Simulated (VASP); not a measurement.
# RbCl and RbBr side by side

RbCl and RbBr in one structure type (Fm3̄m), both from a PBE calculation by VASP. They differ in one element alone, Cl and Br, which stand in one column of the periodic table. Each panel has its zero at its own valence-band top.

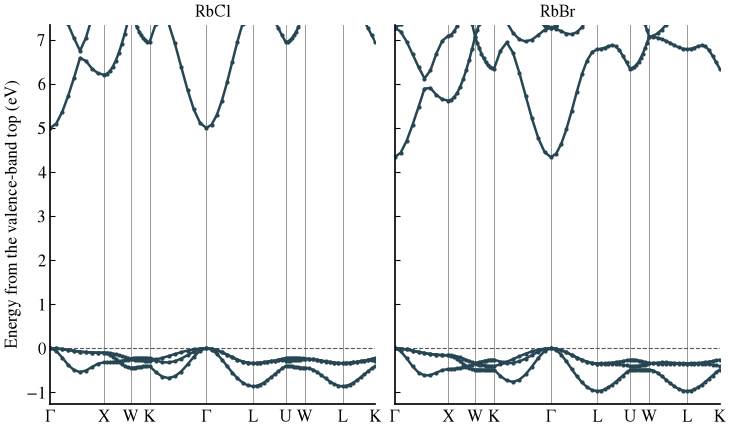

```
compound  a (Å)  gap on the path (eV)    kind  valence top  conduction bottom
    RbCl   6.58                  5.00  direct            Γ                  Γ
    RbBr   6.88                  4.34  direct            Γ                  Γ
```

From RbCl to RbBr the gap falls, from 5.00 to 4.34 eV. Both gaps are direct on this path. Spin–orbit coupling is left out, which matters most for the heaviest of them.

Run times and hardware (VASP, SCF and bands, PBE, 2 atoms, k-mesh 6×6×6, cutoff 350 eV), all on 4 MPI ranks of Intel Xeon 6975P-C (Granite Rapids), shared host:

| formula | wall time |
| --- | --- |
| RbCl | 6.4 s |
| RbBr | 11 s |
